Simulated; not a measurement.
## Single-point calculation, with input and output: C3H6S

- system: C3H6S, SMILES CCC=S
- method: RKS wB97M-V/def2-TZVPP

The geometry comes from this level: PBE0-D4/def2-TZVP. Figures and captions count atoms from 1; the log counts them from 0 in places.

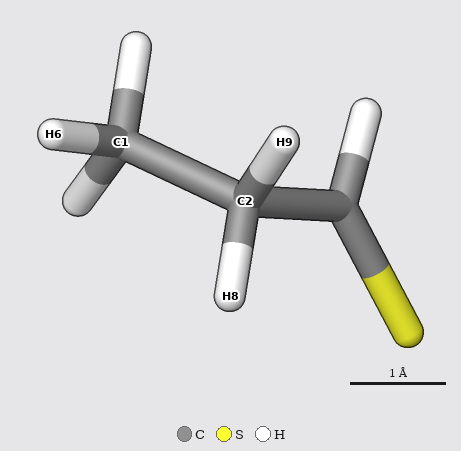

*The structure (stick view, seen at a tilt; atoms are numbered from 1 in the order of the input).*

Bond lengths as drawn: C–C 1.49 to 1.53 Å, C–H 1.09 to 1.10 Å and C–S 1.61 Å.

### The input
```yaml
crystal:
  periodic: [false, false, false]
  atoms:
    - {symbol: C, position_ang: [-0.549076, 1.039380, 0.049973]}
    - {symbol: C, position_ang: [-0.206982, -0.406261, 0.405787]}
    - {symbol: C, position_ang: [0.943716, -0.905134, -0.391897]}
    - {symbol: S, position_ang: [0.935463, -2.157033, -1.401348]}
    - {symbol: H, position_ang: [-0.868198, 1.115947, -0.991260]}
    - {symbol: H, position_ang: [-1.359151, 1.406003, 0.682699]}
    - {symbol: H, position_ang: [0.311196, 1.698597, 0.189039]}
    - {symbol: H, position_ang: [-1.066392, -1.062758, 0.260307]}
    - {symbol: H, position_ang: [0.077499, -0.453067, 1.465774]}
    - {symbol: H, position_ang: [1.864926, -0.326875, -0.266174]}
basis:
  gaussian: {orbitals: def2-TZVPP}
hamiltonian: {xc: {name: wB97M-V}}
output: {forces: true, orbitals: {seedname: orbitals}}
```

Run on 2 threads of AMD EPYC, 23 GiB of memory available, shared host.

Command:
```bash
dft run in.yaml --threads 2 --pin off --events-out ev --progress --plain --max-ram 4352MiB
```

### Output
```
Functional definition: wB97M-V
  name "wB97M-V"
  cite "Mardirossian & Head-Gordon, J. Chem. Phys. 144, 214110 (2016) doi:10.1063/1.4952647"
  cite "Becke, J. Chem. Phys. 107, 8554 (1997) doi:10.1063/1.475007"
  cite "Vydrov & Van Voorhis, J. Chem. Phys. 133, 244103 (2010) doi:10.1063/1.3521275"
  # Of w^i u^j: cxij and so on, Table III.
  parameter omega = 0.3/bohr
  parameter cx = 0.15
  parameter cx01 = 1.007
  parameter cx10 = 0.259
  parameter css00 = 0.443
  parameter css04 = -1.437
  parameter css10 = -4.535
  parameter css20 = -3.390
  parameter css43 = 4.278
  parameter cos00 = 1.000
  parameter cos10 = 1.358
  parameter cos20 = 2.924
  parameter cos21 = -8.812
  parameter cos60 = -1.390
  parameter cos61 = 9.142
  parameter b = 6.0
  parameter c = 0.01
  gx(w, u) = 1 - cx + cx01*u + cx10*w
  gss(w, u) = css00 + css04*u^4 + css10*w + css20*w^2 + css43*w^4*u^3
  gos(w, u) = cos00 + cos10*w + (cos20 + cos21*u)*w^2 + (cos60 + cos61*u)*w^6
  exchange = spin_sum(e_x_unif_sr(omega)*gx(b97_w, b97_u_x)) + cx*exact_x_sr(omega) + exact_x_lr(omega)
  correlation = spin_sum(e_c_pw_mod_same_spin*gss(b97_w, b97_u_same))
      + integral(e_c_pw_mod_opposite_spin*gos(b97_w_opposite, b97_u_opposite)) + vv10(b, c)
1185 factors; their error is unknown
287 factors; integrals over basis functions are off by at most 1.1e-5 eV
mean field evaluation 1: about -14039.2322 eV, gradient 4.0e1 eV
mean field evaluation 2: about -14040.3452 eV, gradient 3.3e1 eV
mean field evaluation 4: about -14042.8679 eV, gradient 2.1e0 eV
mean field evaluation 8: about -14042.8857 eV, gradient 3.0e-2 eV
mean field evaluation 16: about -14042.8704 eV, gradient 4.4e-4 eV
mean field -14042.87042838 eV, -516.0659696435 hartree, gradient 2.4e-5 eV, S^2 0.000000; 0 other end points of the search recorded, 0 dependent functions left out
the calculation of the forces begins
reference -14042.87047280 eV, -516.0659712758 hartree; 20, 20 occupied and 199, 199 virtual orbitals, 1185 factors
Total energy: -14042.87047280 eV, -516.0659712758 hartree
Atom 0 at    -0.549076     1.039380     0.049973 Å, force    -0.061623     0.158003    -0.040722 eV/Å
Atom 1 at    -0.206982    -0.406261     0.405787 Å, force    -0.148932    -0.081676     0.229649 eV/Å
Atom 2 at     0.943716    -0.905134    -0.391897 Å, force     0.240295    -0.081770    -0.167314 eV/Å
Atom 3 at     0.935463    -2.157033    -1.401348 Å, force    -0.006343     0.097641     0.082046 eV/Å
Atom 4 at    -0.868198     1.115947    -0.991260 Å, force     0.023039    -0.002631     0.072448 eV/Å
Atom 5 at    -1.359151     1.406003     0.682699 Å, force     0.065235    -0.020560    -0.056802 eV/Å
Atom 6 at     0.311196     1.698597     0.189039 Å, force    -0.056441    -0.052881    -0.009265 eV/Å
Atom 7 at    -1.066392    -1.062758     0.260307 Å, force     0.065324     0.052206     0.006738 eV/Å
Atom 8 at     0.077499    -0.453067     1.465774 Å, force    -0.032466    -0.007433    -0.097885 eV/Å
Atom 9 at     1.864926    -0.326875    -0.266174 Å, force    -0.088087    -0.060898    -0.018892 eV/Å
Dipole moment:    -0.095461     0.395766     0.322548 e Å
```

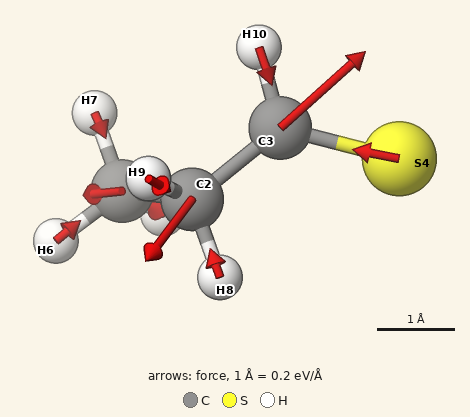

*Forces on the atoms as red arrows (ball-and-stick view, seen at a tilt; atoms are numbered from 1 in the order of the input).*

The largest act on C3 (0.30 eV/Å); C2 (0.29 eV/Å); C1 (0.17 eV/Å); S4 (0.13 eV/Å), among others. The geometry is not a stationary point of this energy.

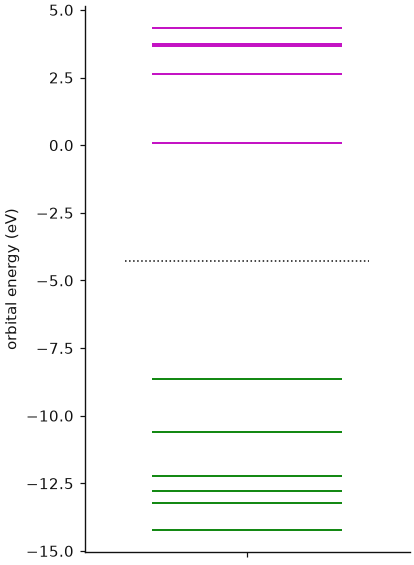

*Orbital energies near the frontier; the dotted line parts filled from empty levels, and levels within 0.02 eV of each other stand side by side.*

Highest filled −8.63 eV, lowest empty 0.09 eV, 8.72 eV apart.

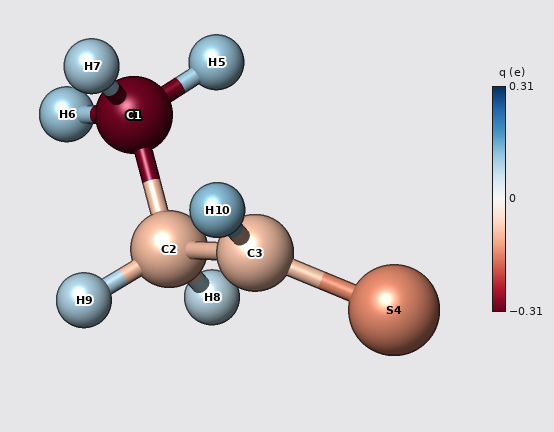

*Mulliken charges, as the colour of each atom (ball-and-stick view, seen at a tilt; atoms are numbered from 1 in the order of the input).*

By element: C −0.30 to −0.09, S −0.14 and H +0.08 to +0.13 e.

### Results in brief

```csv
quantity,value
outcome,converged
total energy,−14042.8705 eV
SCF solution under orbital rotations,stable
HOMO,−8.63 eV
LUMO,0.09 eV
largest force (length of the vector),0.304 eV/Å
dipole moment,2.49 D
wall time,11 s (CPU time 21 s)
peak memory,0.67 GiB
```
